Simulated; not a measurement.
# Relaxation around an As interstitial in AlAs

An As interstitial in AlAs, a crystal with space group F4̄3m: neutral, in a supercell of 55 atoms whose total spin moment was set to 1 μB. The atoms were relaxed with r²SCAN.

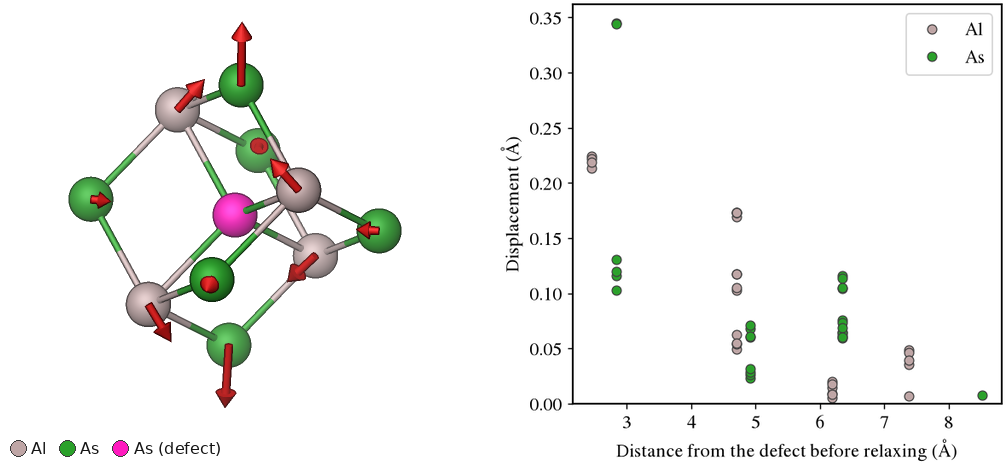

Left: the surroundings of the defect before relaxing, with arrows 4 times as long as the displacements. Right: how far each other atom moves.

The nearest neighbours of the As atom are four Al. Their distance from it grows from 2.46 to 2.50 Å on average. Most of their motion is sideways: the closest two of them approach each other from 4.01 to 3.86 Å. The largest displacement of another atom is 0.34 Å; beyond 6.0 Å, half the shortest distance between a defect and its periodic image, no atom moves by more than 0.12 Å.

Run time: 31 min on 4 threads of Arm Neoverse V2, shared host (relaxation of atoms, r2SCAN, spin-polarised, Al27As28, 55 atoms, k-mesh 2×2×2, cutoff 500 eV).
